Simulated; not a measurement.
# Single-point calculation of TiAg (charge −0.25)

TiAg (4 atoms in the cell, total charge −0.25), computed with DFT LDA, scalar-relativistic, plane waves, PAW, no spin polarisation.

The structure derives from a Materials Project entry. Figures and captions count atoms from 1; the log counts them from 0 in places.

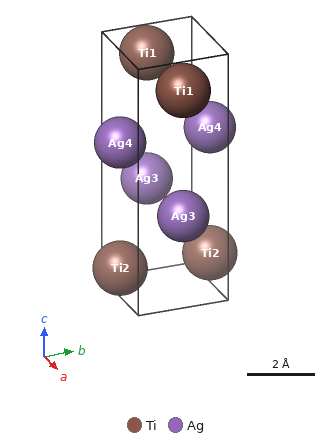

*The input geometry (spheres-only view of the cell of the calculation, seen at an oblique angle; atoms are numbered from 1 in the order of the input).*

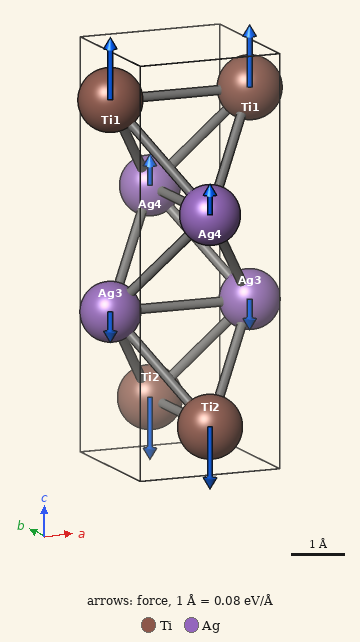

*Forces on the atoms as blue arrows (ball-and-stick view of the cell of the calculation, seen slightly off an axis; atoms are numbered from 1 in the order of the input).*

The largest act on Ti1, Ti2 (0.10 eV/Å); Ag3, Ag4 (0.05 eV/Å). The geometry is not a stationary point of this energy.

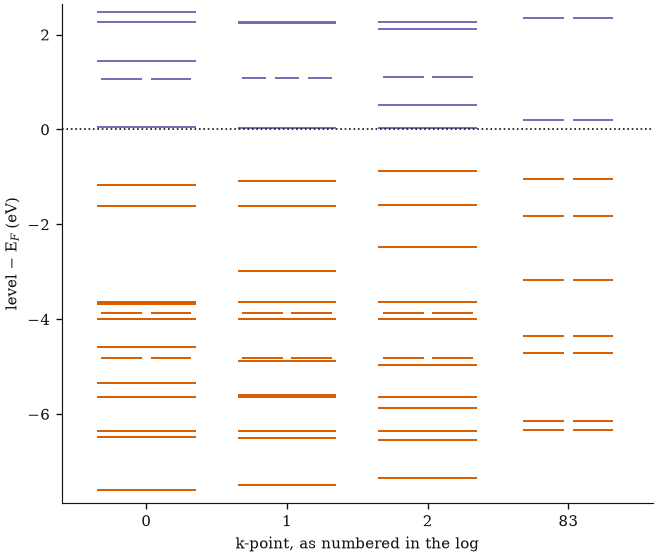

*Kohn–Sham levels near the Fermi level (dotted) at the few k-points that the log prints; levels within 0.02 eV of each other stand side by side.*

The system is metallic on the full mesh.

The input and output of the run follow.

**The input**
```yaml
crystal:
  lattice:
    - [2.90381219, 0.0, 0.0]
    - [0.0, 2.90381219, 0.0]
    - [0.0, 0.0, 8.13270293]
  atoms:
    - { symbol: Ti, position: [0.0, 0.5, 0.883488] }
    - { symbol: Ti, position: [0.5, 0.0, 0.116512] }
    - { symbol: Ag, position: [0.0, 0.5, 0.3732514] }
    - { symbol: Ag, position: [0.5, 0.0, 0.6267486] }
total_charge: -0.25
basis:
  ecutwfc: 420
  fft_grid_basis: typed
kpoints:
  mp_grid: { grid: [12, 12, 4] }
hamiltonian:
  xc: lda
  pseudopotentials: { kind: paw }
scf:
  occupations: { method: gaussian, width: 0.05 }
output:
  forces: true
  stress: true
  eigenvalues: true
  bader: true
  write_density: true
  volumetric_format: npy
```

Command:
```bash
dft run input.yaml --threads 1 --pin off --max-ram 2560MiB --backend cpu --events-out ev --progress --plain --runs-dir out
```

**The program's output**
```
Engine: dft, aarch64-unknown-linux-gnu
Pseudopotentials: kind: paw
Pseudopotential: Ti, paw, valence charge 12, recommended cutoff 420 eV (normal), Ti.paw
Pseudopotential: Ag, paw, valence charge 19, recommended cutoff 420 eV (normal), Ag.paw
Functional definition: SPW92
  exchange = slater_x
  correlation = pw_c
Crystal: 4 atoms, lattice volume = 68.576 Å³
Basis set: ecut = 420 eV, 1351 PW (Γ)
Bands: 38, of which v1, the nominal top of the filled ones, is band 31 counted from 1 (30 counted from 0)
Symmetry: 16 space group operations
Space group: P4/nmm (ITA 129), of the structure as read, at distance tolerance 4.1e-5 Å
k-points: 84 of 576
Non-local potential: Ti, projectors of the file, l = 0: 3, l = 1: 2, l = 2: 3, l = 3: 1
Non-local potential: Ag, projectors of the file, l = 0: 3, l = 1: 2, l = 2: 2, l = 3: 1
PAW form: soft (Blöchl's): semilocal exchange-correlation on the pseudo side does not see the compensation charge
PAW frozen core: Ti, regenerated for the run's functional, and the local potential with it (the file was generated under x = pbe(κ = 0.804, μ = 0.2195149727645171), c = pbe(β = 0.06672455060314922))
PAW frozen core: Ag, regenerated for the run's functional, and the local potential with it (the file was generated under x = pbe(κ = 0.804, μ = 0.2195149727645171), c = pbe(β = 0.06672455060314922))
PAW one-centre angular grid: Ti, 590 points (default); XC on 64 Gauss nodes
PAW one-centre angular grid: Ag, 590 points (default); XC on 64 Gauss nodes
Initial density: superposition of atomic densities (neutral atoms scaled as one to the charged cell's electrons: chi_scale 0, normalization atom), corrected by the library's trained network
Initial wavefunctions: pseudopotential atomic-orbital guess
Functional: x = slater, c = lda
SCF iter   1: F=—  HF=-19813.640512 eV  |F-HF|=—  |Δ(HF+E_count)|=         —  Δρ=3.85e-2  dr2=1.65e0  ethr=1.77e-3  ⟨swp⟩=3.5  Hψ=9613  notcnv=0
preconditioner: auto → Kerker (q_TF=auto, 2.685 Å⁻¹)  [metal: Δε(μ)=0.020 eV  Ē_g=5.101 eV  σ=0.050 eV  W_gap=0.23  n_scr=26 (ndim 8)  ℏωp=24.7 eV  f_vac=0.000  D(μ)=2.67/eV (n_scr^D=18)]
SCF iter   2: F=—  HF=-19813.397613 eV  |F-HF|=—  |Δ(HF+E_count)|=   2.43e-1  Δρ=1.16e-2  dr2=3.36e-1  ethr=1.77e-3  ⟨swp⟩=2.0  Hψ=5381  notcnv=0  defer=136
SCF iter   3: F=—  HF=-19813.363411 eV  |F-HF|=—  |Δ(HF+E_count)|=   3.42e-2  Δρ=3.87e-3  dr2=7.58e-2  ethr=5.40e-4  ⟨swp⟩=1.9  Hψ=3597  notcnv=0  defer=136
SCF iter   4: F=—  HF=-19813.355610 eV  |F-HF|=—  |Δ(HF+E_count)|=   7.80e-3  Δρ=1.06e-3  dr2=3.70e-3  ethr=1.22e-4  ⟨swp⟩=1.1  Hψ=3859  notcnv=0  defer=135
SCF iter   5: F=—  HF=-19813.355108 eV  |F-HF|=—  |Δ(HF+E_count)|=   5.02e-4  Δρ=4.38e-4  dr2=2.58e-4  ethr=5.94e-6  ⟨swp⟩=2.0  Hψ=4320  notcnv=0  defer=135
SCF iter   6: F=—  HF=-19813.355075 eV  |F-HF|=—  |Δ(HF+E_count)|=   3.24e-5  Δρ=7.20e-5  dr2=4.65e-6  ethr=4.15e-7  ⟨swp⟩=2.4  Hψ=3973  notcnv=0  defer=135
SCF iter   7: F=—  HF=-19813.355075 eV  |F-HF|=—  |Δ(HF+E_count)|=   7.58e-7  Δρ=2.57e-5  dr2=5.41e-7  ethr=7.48e-9  ⟨swp⟩=2.1  Hψ=5476  notcnv=0  defer=135
SCF iter   8: F=-19813.355074 eV  HF=-19813.355074 eV  |F-HF|=3.86e-8  |Δ(HF+E_count)|=   1.19e-7  Δρ=6.44e-6  dr2=5.16e-8  ethr=1.61e-10  ⟨swp⟩=7.9  Hψ=12357  notcnv=0
SCF 1 converged in 8 iterations: F = -19813.355074 eV  dr2 = 5.16e-8
  greatest PAW one-centre occupation: 1.003 electrons in one spin orbital (limit 2), on the Ag atom at site 3 (counted from 0), in its partial waves of l = 0
SCF converged after 8 iterations
Free energy (F): -19813.355074 eV
Harris-Foulkes:  -19813.355074 eV  (|F-HF|=3.86e-8)
Internal energy: -19813.353206 eV  (E = F + TS)
E sigma→0 (E₀):  -19813.354140 eV
Entropy (-TS):   -0.001869 eV (-0.467 meV/atom)
Fermi energy:    15.300014 eV
--- Per-component energies (eV) ---
  E_band       = -825.409787
  E_kinetic    = 1602.468948
  E_local      = -6770.633433  (includes V_loc(G=0)·N_el)
  E_nonlocal   = 195.523541
  E_hartree    = 3015.734026
  E_xc         = -563.773620
  E_vxc        = -716.516831  (∫ρ·V_xc dr)
  E_paw        = -9537.317541  (= ΣΔE_a)
  E_vpaw       = -1167.709688  (= ΣTr[D̂ρ^β])
  E_aug_tail   = 0.000737  (compensation charges beyond the density's cutoff)
  E_ewald      = -7757.457379
  E_core_change = 2.101516  (= ΣΔE_core)
  E_smearing   = -0.001869  (= −TS)
  E_closure    = -0.000000  (closes the sum)
  E_deformation_potential = -5.656145  (in the stress; not in F)
  Σ components = -19813.355074   (vs F -19813.355074, Δ=0.00e0)
--- Forces (eV/Å), atoms counted from 1 ---
  atom   1  Ti     0.00000000     0.00000000     0.09957785
  atom   2  Ti     0.00000000     0.00000000    -0.09957785
  atom   3  Ag     0.00000000     0.00000000    -0.05035905
  atom   4  Ag     0.00000000     0.00000000     0.05035905
  max |Σ_I F_I| component: 0.00e0 eV/Å
--- Stress (GPa, compression-positive) ---
       -9.726328       0.000000       0.000000
        0.000000      -9.726328       0.000000
        0.000000       0.000000     -10.271145
  P = ⅓ Tr σ = -9.9079 GPa (-99.079 kbar)
--- Band table (eV; the first three rows and the last of 84) ---
  k-point 0: bands = ["-76.9456", "-76.9353", "-41.1185", "-40.9868", "-40.5137", "-40.4408", "-40.4400", "-40.4400", "-40.4107", "-40.4107", "-17.8130", "-17.5174", "-17.5174", "-17.4109", "-17.3286", "-17.3286", "7.7055", "8.8201", "8.9478", "9.6631", "9.9544", "10.4752", "10.4752", "10.7201", "11.3039", "11.4350", "11.4350", "11.6284", "11.6723", "13.6831", "14.1388", "15.3449", "16.3594", "16.3594", "16.7377", "17.5753", "17.7699", "18.0721"]
  k-point 1: bands = ["-76.9456", "-76.9353", "-41.1184", "-40.9870", "-40.5133", "-40.4411", "-40.4400", "-40.4400", "-40.4107", "-40.4107", "-17.8129", "-17.5174", "-17.5174", "-17.4110", "-17.3286", "-17.3286", "7.8084", "8.8036", "8.9500", "9.6595", "9.7022", "10.4261", "10.4758", "10.4758", "11.3041", "11.4334", "11.4334", "11.6722", "12.3097", "13.6904", "14.2238", "15.3379", "16.3823", "16.3823", "16.3888", "17.5359", "17.5758", "18.0328"]
  k-point 2: bands = ["-76.9456", "-76.9353", "-41.1183", "-40.9872", "-40.5130", "-40.4413", "-40.4400", "-40.4400", "-40.4107", "-40.4107", "-17.8129", "-17.5174", "-17.5174", "-17.4111", "-17.3286", "-17.3286", "7.9436", "8.7595", "8.9521", "9.4330", "9.6559", "10.3354", "10.4765", "10.4765", "11.3042", "11.4317", "11.4317", "11.6720", "12.8306", "13.6978", "14.4231", "15.3309", "15.8206", "16.4062", "16.4062", "17.4169", "17.5764", "17.9927"]
  k-point 83: bands = ["-76.9299", "-76.9299", "-40.9635", "-40.9635", "-40.5209", "-40.5209", "-40.4780", "-40.4780", "-40.4655", "-40.4655", "-17.8998", "-17.8998", "-17.5962", "-17.5962", "-17.5300", "-17.5300", "8.9573", "8.9573", "9.1501", "9.1501", "10.5959", "10.5959", "10.9437", "10.9437", "12.1237", "12.1237", "13.4702", "13.4702", "14.2528", "14.2528", "15.4901", "15.4901", "17.6539", "17.6539", "18.8280", "18.8280", "19.0970", "19.0970"]
--- Bader charges: 4 sites ---
  site symbol  charge [e]  shift [e] shared [e]
     0     Ti      0.4480     0.0005     0.3893
     1     Ti      0.4480     0.0005     0.3893
     2     Ag     -0.5142     0.0005    -0.5143
     3     Ag     -0.5142     0.0005    -0.5143
  maxima off the nuclei: 2, with 0.1177 electrons
  on the straight line to a nucleus their density falls by 1.5e-3 of itself; PAW files or a low cutoff
  can make one that falls by little (a run on other files and one at a higher cutoff tell): if they did, read the shared
  charge, to which what the maxima have on the atom's side is counted
  estimated error of the sums over rays = 5.2e-4 e
```

**Key numbers**

| quantity | value |
| --- | --- |
| outcome | converged |
| space group (tolerance 0.01 Å) | P4/nmm (129) |
| electrons treated | 62.250 |
| free energy | −19813.3551 eV |
| Fermi energy | 15.300 eV |
| gap on the k-point mesh | none (metallic) |
| pressure | −9.91 GPa |
| largest force (length of the vector) | 0.100 eV/Å |
| hardware | 1 thread of Arm Neoverse N1, 98 GiB of memory available, shared host |
| wall time | 51 s |
| peak memory | 0.42 GiB |
